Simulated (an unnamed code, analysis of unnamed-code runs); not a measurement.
# F_i (6-fold void) (0) in a 54-atom cell of Ba2ZnF6 (I4/mmm)

One charge state (0) of a self-interstitial in Ba2ZnF6 (I4/mmm), run in a cell of 54 host atoms with 1 F put in.

Main program and level: unnamed code; plane-wave PAW DFT, PBEsol; relaxation and single points of a defect supercell.

### Step 1. The structure

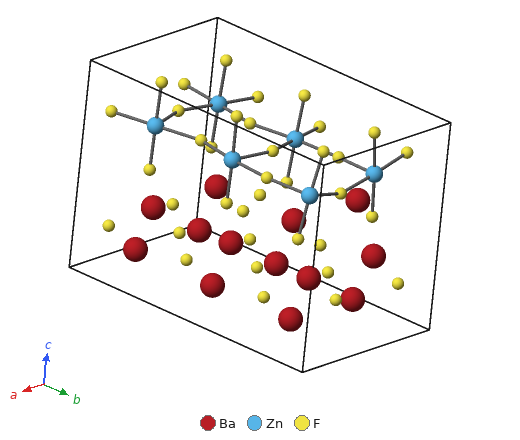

Start, viewed slightly off an axis; barium red, zinc blue, fluorine yellow. Some periodic images of atoms are drawn too.

The cell holds 55 atoms: 12 Ba, 6 Zn and 37 F. Cell: a = 8.216 Å, b = 12.323 Å, c = 8.441 Å, α = 104.1°, β = 104.1°, γ = 90.0°. It derives from Ba2ZnF6 (space group I4/mmm). Nearest the centre at fractional (0.931, 0.800, 0.750): F55 at 0.00 Å, F50 at 1.92 Å, Ba46 at 1.96 Å, F53 at 1.99 Å, F23 at 2.06 Å, F27 at 2.11 Å, Ba37 at 2.20 Å, Zn48 at 2.80 Å.

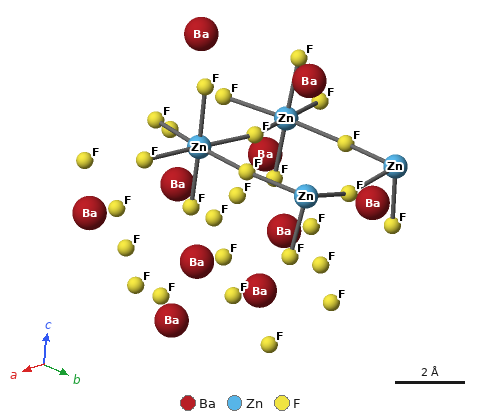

The atoms within 5 Å of the centre.

Screening for the image-charge correction: ε∞ = (2.72, 2.72, 2.66), ε0 = (22.51, 22.51, 20.31), from a response run on this crystal (DFPT, PBEsol) at that run's own cell.

The cell's shortest repeat is 8.2 Å. The defect is built on the structure that the defect-free cell relaxes to from random displacements, which lies below the symmetric one at these k-points.

The run is spin-polarised, with the moment locked to 1 μB.

### Step 2. Relaxing the atoms, PBEsol

Each atom starts 0.05 Å or so off its site in a random direction. Forces are taken at the zone centre alone. The electron count is odd, so at least one spin is unpaired; this run locks the moment at 1 μB.

Contents of q0_M1.relax_smeared/input.yaml:

```yaml
crystal:
  lattice:
    - [0.0, -8.21559587, 0.0]
    - [12.32339381, 0.0, 0.0]
    - [-2.05389897, 2.05389897, 7.92570126]
  atoms:
    - { symbol: Ba, position: [0.42395473, 0.28272228, 0.69474323] }
    - { symbol: Ba, position: [0.07714702, 0.05167193, 0.30799799] }
    - { symbol: Zn, position: [0.25452557, 0.1666222, -0.00010647] }
    - { symbol: F, position: [0.2668996, 0.21041729, 0.23666752] }
    - { symbol: F, position: [0.22267827, 0.12136423, 0.75998073] }
    - { symbol: F, position: [0.28542775, -0.00079468, 0.00690804] }
    - { symbol: F, position: [0.12389019, 0.25236777, 0.51293648] }
    - { symbol: F, position: [0.37592177, 0.0823624, 0.49175507] }
    - { symbol: F, position: [-0.01222451, 0.15887785, -0.04889434] }
    - { symbol: Ba, position: [0.42386805, 0.61534048, 0.6966615] }
    - { symbol: Ba, position: [0.07279649, 0.38424565, 0.30552644] }
    - { symbol: Zn, position: [0.24713371, 0.50122883, -0.00195162] }
    - { symbol: F, position: [0.31161117, 0.54081328, 0.24074714] }
    - { symbol: F, position: [0.18718903, 0.46601067, 0.75567711] }
    - { symbol: F, position: [0.28476724, 0.33353257, -0.00979315] }
    - { symbol: F, position: [0.12547869, 0.58405018, 0.4977165] }
    - { symbol: F, position: [0.374047, 0.41591205, 0.49790831] }
    - { symbol: F, position: [-0.00024535, 0.46449229, 0.0005078] }
    - { symbol: Ba, position: [0.4261571, 0.94962831, 0.69704093] }
    - { symbol: Ba, position: [0.07730203, 0.71731847, 0.30222717] }
    - { symbol: Zn, position: [0.24932545, 0.83206423, 0.00174033] }
    - { symbol: F, position: [0.32202855, 0.86815471, 0.24432917] }
    - { symbol: F, position: [0.18300761, 0.79323606, 0.7589177] }
    - { symbol: F, position: [0.19318314, 0.66708574, 0.00055415] }
    - { symbol: F, position: [0.12431915, 0.91564597, 0.49929388] }
    - { symbol: F, position: [0.37666453, 0.75042183, 0.50330202] }
    - { symbol: F, position: [0.00359752, 0.87000903, 0.01275485] }
    - { symbol: Ba, position: [0.91802041, 0.28488575, 0.69845747] }
    - { symbol: Ba, position: [0.57844666, 0.04710239, 0.29926834] }
    - { symbol: Zn, position: [0.74539291, 0.16661704, -0.00031576] }
    - { symbol: F, position: [0.84782175, 0.20118279, 0.23755999] }
    - { symbol: F, position: [0.66031691, 0.13279489, 0.75895019] }
    - { symbol: F, position: [0.71318561, -0.0033177, -0.0129484] }
    - { symbol: F, position: [0.62233623, 0.24824337, 0.48638889] }
    - { symbol: F, position: [0.87673651, 0.08439743, 0.5096113] }
    - { symbol: F, position: [0.51508751, 0.17600776, 0.06031722] }
    - { symbol: Ba, position: [0.92345722, 0.61585519, 0.69486812] }
    - { symbol: Ba, position: [0.57067472, 0.38536594, 0.29582898] }
    - { symbol: Zn, position: [0.75174999, 0.50167545, 0.00126451] }
    - { symbol: F, position: [0.80886557, 0.54329649, 0.24400094] }
    - { symbol: F, position: [0.68837906, 0.45883582, 0.75796678] }
    - { symbol: F, position: [0.71804816, 0.33576938, 0.00638044] }
    - { symbol: F, position: [0.62283689, 0.58290754, 0.49883997] }
    - { symbol: F, position: [0.86997494, 0.41615303, 0.4977314] }
    - { symbol: F, position: [0.49993032, 0.5332278, -0.00025274] }
    - { symbol: Ba, position: [0.92763981, 0.94781225, 0.70127805] }
    - { symbol: Ba, position: [0.57672162, 0.71776247, 0.3042902] }
    - { symbol: Zn, position: [0.75234437, 0.83165452, -0.00089764] }
    - { symbol: F, position: [0.80137653, 0.87540197, 0.2416708] }
    - { symbol: F, position: [0.69923223, 0.7879788, 0.7568153] }
    - { symbol: F, position: [0.80646433, 0.66671515, 0.00248241] }
    - { symbol: F, position: [0.62995315, 0.91741003, 0.50558753] }
    - { symbol: F, position: [0.87585913, 0.75022853, 0.49913601] }
    - { symbol: F, position: [0.49869596, 0.79923431, -0.00942876] }
    - { symbol: F, position: [0.930564, 0.799821, 0.75] }
  host:
    repeats: [1, 1, 1]
    atoms:
      - { symbol: Ba, position: [0.42395473, 0.28272228, 0.69474323] }
      - { symbol: Ba, position: [0.07714702, 0.05167193, 0.30799799] }
      # ... 52 more atoms of the perfect host
basis:
  ecutwfc: 420
  xc_grid: 2
hamiltonian:
  xc: pbesol
  pseudopotentials: { kind: paw, paw: { folder: soft_1 }, xc_functional: pbe }
kpoints:
  mp_grid: { grid: [1, 1, 1] }
magnetization:
  spin_polarized: true
  initial_magnetization: 1
  spin_locking: { lock_magnetization: hard }
scf:
  occupations: { method: fermi_dirac, width: 0.01 }
  max_iter: 60
output:
  forces: true
  charged_corrections:
    epsilon: [2.72, 2.72, 2.66]
    static_epsilon: [22.51, 22.51, 20.31]
    defect_position: [0.930564, 0.799821, 0.75]
relax:
  f_tol: 0.01
  max_steps: 80
  random_displacement: { amplitude: 0.05, seed: 9065 }
checkpoint:
  write: "../q0_M1.relax_smeared.run"
  compress: false
  write_wavefunctions: true
  write_every: 100000
```

On the command line:

```sh
> dft run input.yaml --threads 4 --pin off --max-ram 11304MiB --backend cpu --events-out ev --progress --plain --runs-dir out
```

Numbers of over 12 decimals in the logs are rounded to 6 here.

What it wrote:

```text
[... repeated set-up lines and file paths are left out, and long positions are rounded to six places ...]
Engine: dft, aarch64-unknown-linux-gnu
Pseudopotentials: kind: paw
Pseudopotential: Ba, paw, valence charge 10, recommended cutoff 420 eV (normal), soft_1/Ba.paw
Pseudopotential: Zn, paw, valence charge 12, recommended cutoff 420 eV (normal), soft_1/Zn.paw
Pseudopotential: F, paw, valence charge 7, recommended cutoff 420 eV (normal), soft_1/F.paw
Functional definition: PBEsol
  exchange = pbesol_x
  correlation = pbesol_c
Crystal: 55 atoms, lattice volume = 802.430 Å³
Basis set: ecut = 420 eV, 15695 PW (Γ), exchange–correlation on 120×180×120 points (8 copies of the dense FFT grid, shifted against one another)
Bands: 281, of which v1, the nominal top of the filled ones, is band 226 counted from 1 (225 counted from 0)
Symmetry: 1 space group operations
k-points: 1
Non-local potential: Ba, projectors of the file, l = 0: 3, l = 1: 2, l = 2: 2, l = 3: 2
Non-local potential: Zn, projectors of the file, l = 0: 2, l = 1: 2, l = 2: 3, l = 3: 1
Non-local potential: F, projectors of the file, l = 0: 2, l = 1: 2, l = 2: 1
PAW form: soft (Blöchl's): semilocal exchange-correlation on the pseudo side does not see the compensation charge
PAW frozen core: Ba, regenerated for the run's functional, and the local potential with it (the file was generated under x = pbe(κ = 0.804, μ = 0.219515), c = pbe(β = 0.066725))
PAW frozen core: Zn, regenerated for the run's functional, and the local potential with it (the file was generated under x = pbe(κ = 0.804, μ = 0.219515), c = pbe(β = 0.066725))
PAW frozen core: F, regenerated for the run's functional, and the local potential with it (the file was generated under x = pbe(κ = 0.804, μ = 0.219515), c = pbe(β = 0.066725))
PAW one-centre angular grid: Ba, 194 points (default); XC on 64 Gauss nodes
PAW one-centre angular grid: Zn, 590 points (default); XC on 64 Gauss nodes
PAW one-centre angular grid: F, 110 points (default); XC on 64 Gauss nodes
Initial density: superposition of atomic densities (chi_scale 0.1, normalization cell, long waves kept (reshape's long-wave potential 0.40 eV rms))
Starting moments: Σ|m| = 1 μB on 55 of 55 sites
Initial wavefunctions: pseudopotential atomic-orbital guess
Functional: x = pbesol(κ = 0.804, μ = 0.123457), c = pbesol(β = 0.046)
SCF iter   1: F=—  HF=-119791.376845 eV  |F-HF|=—  |Δ(HF+E_count)|=         —  Δρ=9.14e-2 (↑8.79e-2 ↓9.14e-2)  dr2=2.21e2  dr2_m=6.30e-1  M=1.000 μB ∫|m|=1.097 μB  β_m=0.30  ethr=3.10e-3  ⟨swp⟩=9.0  Hψ=3190  notcnv=0  defer=80
preconditioner: auto → Resta (q_TF=auto, 2.478 Å⁻¹)  ε∞=5.1  [insulator: Δε(μ)=0.601 eV  Ē_g=13.399 eV  σ=0.010 eV  W_gap=1.00  n_scr=202 (ndim 8)  ℏωp=27.1 eV  f_vac=0.000  D(μ)=0.00/eV (n_scr^D=0)  ε∞_Penn≈5.1]
spin=Collinear: Resta preconditioning applied to the charge; magnetization (m = ρ↑ − ρ↓) channel mixes plain (no charge-response kernel on spin).
SCF iter   2: F=—  HF=-119741.900975 eV  |F-HF|=—  |Δ(HF+E_count)|=    4.95e1  Δρ=3.19e-2 (↑2.89e-2 ↓3.19e-2)  dr2=3.76e1  dr2_m=4.98e-1  M=1.000 μB ∫|m|=1.090 μB  β_m=0.37  ethr=3.10e-3  ⟨swp⟩=4.0  Hψ=1318  notcnv=0  defer=101
SCF iter   3: F=—  HF=-119732.414580 eV  |F-HF|=—  |Δ(HF+E_count)|=    9.49e0  Δρ=1.80e-2 (↑1.30e-2 ↓1.80e-2)  dr2=1.11e1  dr2_m=3.04e-1  M=1.000 μB ∫|m|=1.081 μB  β_m=0.59  ethr=3.10e-3  ⟨swp⟩=5.0  Hψ=989  notcnv=0  defer=96
SCF iter   4: F=—  HF=-119730.234453 eV  |F-HF|=—  |Δ(HF+E_count)|=    2.18e0  Δρ=2.41e-2 (↑1.02e-2 ↓2.41e-2)  dr2=6.86e0  dr2_m=5.79e-1  M=1.000 μB ∫|m|=1.119 μB  β_m=0.52  ethr=2.46e-3  ⟨swp⟩=4.0  Hψ=1098  notcnv=0  defer=102
SCF iter   5: F=—  HF=-119728.808352 eV  |F-HF|=—  |Δ(HF+E_count)|=    1.43e0  Δρ=2.22e-2 (↑3.89e-3 ↓2.22e-2)  dr2=5.91e0  dr2_m=7.93e-1  M=1.000 μB ∫|m|=1.171 μB  β_m=0.65  ethr=1.52e-3  ⟨swp⟩=3.5  Hψ=1090  notcnv=0  defer=103
SCF iter   6: F=—  HF=-119728.951510 eV  |F-HF|=—  |Δ(HF+E_count)|=   1.43e-1  Δρ=1.64e-2 (↑4.22e-3 ↓1.64e-2)  dr2=1.93e0  dr2_m=4.41e-1  M=1.000 μB ∫|m|=1.122 μB  β_m=0.59  ethr=1.31e-3  ⟨swp⟩=4.0  Hψ=751  notcnv=0  defer=103
SCF iter   7: F=—  HF=-119728.706279 eV  |F-HF|=—  |Δ(HF+E_count)|=   2.45e-1  Δρ=1.16e-2 (↑1.69e-3 ↓1.16e-2)  dr2=9.93e-1  dr2_m=2.50e-1  M=1.000 μB ∫|m|=1.119 μB  β_m=0.70  ethr=4.28e-4  ⟨swp⟩=8.0  Hψ=1122  notcnv=0  defer=100
SCF iter   8: F=—  HF=-119728.661814 eV  |F-HF|=—  |Δ(HF+E_count)|=   4.45e-2  Δρ=8.15e-3 (↑1.28e-3 ↓8.15e-3)  dr2=5.50e-1  dr2_m=1.08e-1  M=1.000 μB ∫|m|=1.106 μB  β_m=0.64  ethr=2.20e-4  ⟨swp⟩=5.0  Hψ=889  notcnv=0  defer=100
SCF iter   9: F=—  HF=-119728.610648 eV  |F-HF|=—  |Δ(HF+E_count)|=   5.12e-2  Δρ=5.38e-3 (↑5.86e-4 ↓5.38e-3)  dr2=2.47e-1  dr2_m=5.23e-2  M=1.000 μB ∫|m|=1.102 μB  β_m=0.82  ethr=1.22e-4  ⟨swp⟩=2.5  Hψ=707  notcnv=0  defer=100
SCF iter  10: F=—  HF=-119728.583452 eV  |F-HF|=—  |Δ(HF+E_count)|=   2.72e-2  Δρ=6.04e-3 (↑9.26e-4 ↓6.04e-3)  dr2=2.38e-1  dr2_m=6.58e-2  M=1.000 μB ∫|m|=1.102 μB  β_m=0.63  ethr=5.49e-5  ⟨swp⟩=6.5  Hψ=953  notcnv=0  defer=100
SCF iter  11: F=—  HF=-119728.565600 eV  |F-HF|=—  |Δ(HF+E_count)|=   1.79e-2  Δρ=1.90e-3 (↑2.78e-4 ↓1.90e-3)  dr2=5.21e-2  dr2_m=6.14e-3  M=1.000 μB ∫|m|=1.096 μB  β_m=0.55  ethr=5.28e-5  ⟨swp⟩=5.0  Hψ=729  notcnv=0  defer=100
[...]
relax step  11: F+E_penalty+E_count = -119732.58107682 eV  Δ(F+E_penalty+E_count) = -1.547e-2 eV  max|allowed force component| = 8.137e-2 eV/Å  Δτ_max = 0.0477 Å  (20 SCF iters, dr2 threshold 1.46e-6 eV, accepted)
relax step  12: F+E_penalty+E_count = -119732.58393437 eV  Δ(F+E_penalty+E_count) = -2.858e-3 eV  max|allowed force component| = 1.781e-2 eV/Å  Δτ_max = 0.0534 Å  (21 SCF iters, dr2 threshold 1.88e-6 eV, accepted)
relax step  13: F+E_penalty+E_count = -119732.58460017 eV  Δ(F+E_penalty+E_count) = -6.658e-4 eV  max|allowed force component| = 4.524e-3 eV/Å  Δτ_max = 0.0197 Å  (16 SCF iters, accepted)
relax step  14: F+E_penalty+E_count = -119732.58501126 eV  Δ(F+E_penalty+E_count) = -4.111e-4 eV  max|allowed force component| = 9.419e-3 eV/Å  Δτ_max = 0.0278 Å  (18 SCF iters, accepted)
relax step  15: F+E_penalty+E_count = -119732.58541131 eV  Δ(F+E_penalty+E_count) = -4.001e-4 eV  max|allowed force component| = 1.465e-2 eV/Å  Δτ_max = 0.0422 Å  (18 SCF iters, accepted)
relax step  16: F+E_penalty+E_count = -119732.58574126 eV  Δ(F+E_penalty+E_count) = -3.299e-4 eV  max|allowed force component| = 1.190e-2 eV/Å  Δτ_max = 0.0456 Å  (19 SCF iters, dr2 threshold 2.15e-7 eV, accepted)
relax step  17: F+E_penalty+E_count = -119732.58619072 eV  Δ(F+E_penalty+E_count) = -4.495e-4 eV  max|allowed force component| = 9.930e-3 eV/Å  Δτ_max = 0.0171 Å  (20 SCF iters, accepted)
relax step  18: F+E_penalty+E_count = -119732.58651171 eV  Δ(F+E_penalty+E_count) = -3.210e-4 eV  max|allowed force component| = 1.167e-2 eV/Å  Δτ_max = 0.0115 Å  (19 SCF iters, accepted)
[...]
relax step  19: F+E_penalty+E_count = -119732.58760045 eV  Δ(F+E_penalty+E_count) = -1.089e-3 eV  max|allowed force component| = 5.825e-3 eV/Å  Δτ_max = 0.0378 Å  (19 SCF iters, accepted)
NSCF: frozen V_eff on 1 k-points
the band table was solved once a step of the walk had ended and its energy, with any forces and stress, was formed, with the checks that follow a solve (2303 applications of the Hamiltonian). They found nothing against the state; [...]
SCF converged after 19 iterations
Stability checked in part: among states of this total moment the steps that led to this state did not find it unstable. No probe was made; neither looks for a lower state of another moment (fixed_total_moment; see scf.lower_state_search)
Magnetization: 1.0000 μB (226.0000 up, 225.0000 down)
Absolute magnetization: 1.1054 μB (∫|ρ↑−ρ↓|, with the PAW one-centre terms)
Spin contamination: 0.0004 ħ² per cell (⟨S²⟩ above its minimum at these occupations)
Per-site moments (μB) at R_I (Å): [(5.518079840534957e-6, 1.049350), (0.000505447, 1.028777), (0.035326, 0.790508), [... 52 left out ...]
Free energy (F): -119732.587600 eV
Harris-Foulkes:  -119732.587600 eV  (|F-HF|=1.60e-10)
Internal energy: -119732.575016 eV  (E = F + TS)
E sigma→0 (E₀):  -119732.581308 eV
Entropy (-TS):   -0.012585 eV (-0.229 meV/atom)
Fermi energy:    5.479650 (↑ 8.044030, ↓ 5.479646) eV
--- Per-component energies (eV) ---
  E_band       = -887.532505
  E_kinetic    = 10114.919938
  E_local      = -38010.175568  (includes V_loc(G=0)·N_el)
  E_nonlocal   = 9339.396263
  E_hartree    = 14449.134663
  E_xc         = -5648.266624
  E_vxc        = -5490.455090  (∫ρ·V_xc dr)
  E_paw        = -79825.508172  (= ΣΔE_a)
  E_vpaw       = -5739.511715  (= ΣTr[D̂ρ^β])
  E_aug_tail   = 0.024231  (compensation charges beyond the density's cutoff)
  E_ewald      = -30160.271511
  E_core_change = 8.171764  (= ΣΔE_core)
  E_smearing   = -0.012585  (= −TS)
  E_closure    = -0.000000  (closes the sum)
  Σ components = -119732.587600   (vs F -119732.587600, Δ=0.00e0)
--- Forces (eV/Å), atoms counted from 1 ---
  atom   1  Ba     0.00198920    -0.00014117     0.00026683
  atom   2  Ba     0.00155551     0.00125794     0.00288776
  [... 18 atoms left out ...]
  atom  21  Zn    -0.00315651     0.00396238    -0.00012965
  [... 1 atom left out ...]
  atom  23  F     -0.00168649    -0.00253464    -0.00286658
  [... 3 atoms left out ...]
  atom  27  F      0.00177347    -0.00582493     0.00292619
  [... 9 atoms left out ...]
  atom  37  Ba    -0.00143185     0.00027828     0.00077575
  [... 8 atoms left out ...]
  atom  46  Ba     0.00187482     0.00165827     0.00027661
  [... 1 atom left out ...]
  atom  48  Zn    -0.00024649     0.00453257     0.00007623
  [... 1 atom left out ...]
  atom  50  F     -0.00020898     0.00190894    -0.00164596
  atom  51  F      0.00172743     0.00198208    -0.00022939
  [... 1 atom left out ...]
  atom  53  F     -0.00083850     0.00052921    -0.00196468
  [... 1 atom left out ...]
  atom  55  F      0.00253642    -0.00121766     0.00513056
  max |Σ_I F_I| component: 1.14e-5 eV/Å
--- Band table (eV) ---
  k-point 0 ↑: bands = ["-18.4243", "-18.2446", "-18.2072", "-18.1818", [... 273 left out ...] "15.5357", "15.5684", "15.5920", "15.6596"]
  k-point 0 ↓: bands = ["-18.4231", "-18.2441", "-18.2055", "-18.1812", [... 273 left out ...] "15.5387", "15.5704", "15.5943", "15.6648"]
--- Relaxed structure (19 steps of the walk, 19 accepted, 0 SCFs on fresh bases) ---
  F+E_penalty+E_count = -119732.58760045 eV   max|allowed force component| = 5.825e-3 eV/Å
  atoms:
    - { symbol: Ba, position: [0.429626, 0.284473, 0.697020] }
    - { symbol: Ba, position: [0.084977, 0.060112, 0.307660] }
    [... 18 atoms left out ...]
    - { symbol: Zn, position: [0.260989, 0.834384, 0.016207] }
    [... 1 atom left out ...]
    - { symbol: F, position: [0.208494, 0.800053, 0.773514] }
    [... 3 atoms left out ...]
    - { symbol: F, position: [0.080849, 0.865139, 0.131642] }
    [... 9 atoms left out ...]
    - { symbol: Ba, position: [0.917128, 0.614226, 0.689723] }
    [... 8 atoms left out ...]
    - { symbol: Ba, position: [0.940125, 0.954625, 0.693400] }
    [... 1 atom left out ...]
    - { symbol: Zn, position: [0.737481, 0.826079, -0.022823] }
    [... 1 atom left out ...]
    - { symbol: F, position: [0.610965, 0.786615, 0.742872] }
    - { symbol: F, position: [0.784616, 0.660550, -0.011249] }
    [... 1 atom left out ...]
    - { symbol: F, position: [0.875563, 0.751407, 0.497796] }
    [... 1 atom left out ...]
    - { symbol: F, position: [0.913906, 0.814833, 0.856185] }
```

Wall time 6.7 min (4 threads of Arm Neoverse V1, shared host); peak memory 1.7 GiB; 26 min of CPU time.

Step by step:

| step | energy less that of the first step (eV) | largest force component (eV/Å) |
| --- | --- | --- |
| 1 | 0.0000 | 7.1576 |
| 2 | -2.2344 | 1.5591 |
| 3 | -2.9220 | 0.5307 |
| 4 | -3.1883 | 0.4181 |
| 5 | -3.4435 | 0.4179 |
| 6 | -3.7165 | 0.3449 |
| 7 | -3.8862 | 0.4399 |
| 8 | -3.8877 | 0.6912 |
| 9 | -4.0043 | 0.1586 |
| 10 | -4.0080 | 0.1529 |
| 11 | -4.0235 | 0.0814 |
| 12 | -4.0263 | 0.0178 |
| 13 | -4.0270 | 0.0045 |
| 14 | -4.0274 | 0.0094 |
| 15 | -4.0278 | 0.0147 |
| 16 | -4.0281 | 0.0119 |
| 17 | -4.0286 | 0.0099 |
| 18 | -4.0289 | 0.0117 |
| 19 | -4.0300 | 0.0058 |

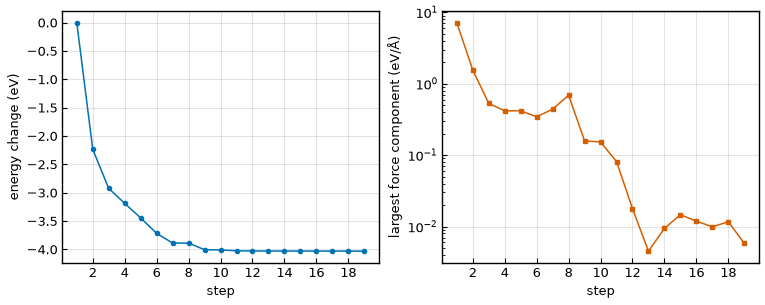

Energy and largest force along the relaxation.

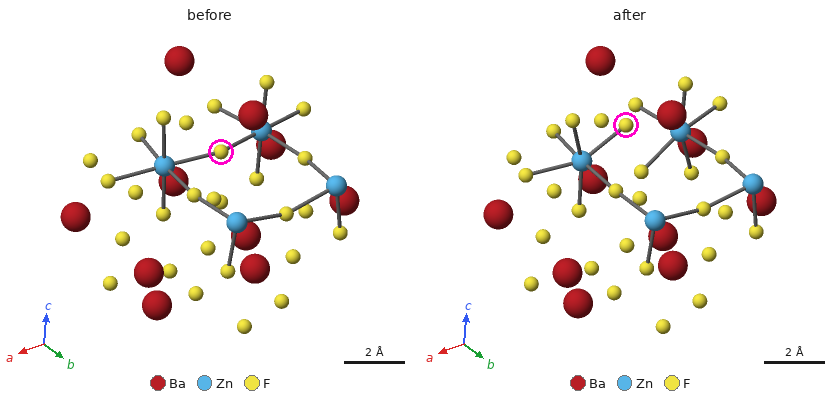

Before and after: the atoms that start within 5 Å of the centre. F27, which moves most, is ringed if it is among them.

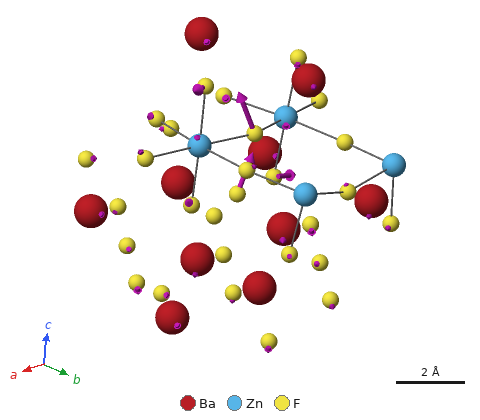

Displacements in the relaxation from the typed sites near the centre, exaggerated, the mean shift taken out; the longest in the cell stands for 1.06 Å.

The atoms that moved most (Å, from the sites as typed, ahead of the random displacement, the mean shift of all atoms taken out):

| atom | dx | dy | dz | length |
| --- | --- | --- | --- | --- |
| F27 | -0.306 | -0.389 | 0.942 | 1.064 |
| F55 | -0.035 | 0.357 | 0.841 | 0.914 |
| F50 | 0.010 | 0.698 | -0.111 | 0.707 |
| F22 | 0.128 | -0.511 | 0.053 | 0.530 |
| F45 | -0.224 | 0.023 | -0.188 | 0.294 |
| F15 | -0.016 | 0.168 | -0.186 | 0.251 |
| F26 | -0.006 | 0.092 | -0.200 | 0.220 |
| F23 | 0.052 | -0.178 | 0.115 | 0.218 |

The largest force component ends at 0.0058 eV/Å, within the tolerance of 0.01 eV/Å. The energy fell by 4.03 eV, counted from the randomly displaced start.

Neighbours of F55 at the end:

| atom | distance (Å) |
| --- | --- |
| Zn48 | 1.953 |
| F27 | 2.328 |
| F50 | 2.431 |
| Ba46 | 2.490 |
| Ba37 | 2.533 |
| F23 | 2.672 |
| F51 | 2.758 |
| Zn21 | 2.825 |
| F53 | 2.872 |

[end of part 1 of 2]

[Logs are printed without paths, hosts, clocks, repeated set-up lines and the standing remarks that a program may print on its own settings, such as how far it seeks lower states.]

[Hosts, paths, dates, database ids (printed as entryN), source tags and the programs' standing remarks are cut or masked in the printed files.]

[A defect's name tells the site on which it was built; relaxed atoms can leave that site.]

[For some hosts the program warned that the k-mesh of the response run may be too coarse for force constants and the static dielectric constant; such warnings are not shown here.]
